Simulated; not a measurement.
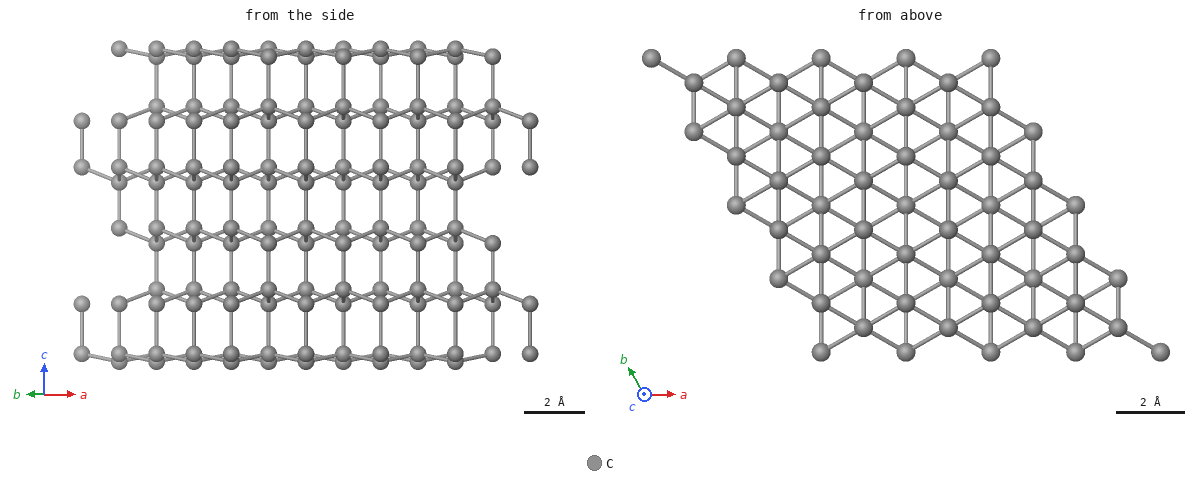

A ball-and-stick picture of a periodic slab, seen from the side and from above. The surface normal points up in side views; the vacuum is left out. 4×4 cells are drawn in the plane, with atoms at the edges repeated.

The cell holds 12 C. The slab was cut from bulk C (Fd-3m).

Estimate the thickness.

About 11 Å from the lowest to the highest atom.

Which (hkl) is this?

(1 1 1).

Results below were computed with DFT PBE, scalar-relativistic, plane waves, PAW; the settings were plane waves up to 420 eV, a 12×12×1 sampling of the Brillouin zone, Gaussian smearing of 0.05 eV, no spin polarisation.

Estimate the work function for the two faces.

4.73 eV on both faces.

The cell started as a measured structure from the Crystallography Open Database, from which a slab was cut. The atoms were relaxed in a fixed cell with DFT PBE, scalar-relativistic, plane waves, PAW.

Timing: the PBE relaxation behind this (12 atoms in its input) took 27 s on 4 threads of Arm Neoverse V2, with a peak memory of 0.45 GiB. The host was shared, and the program was a development build.
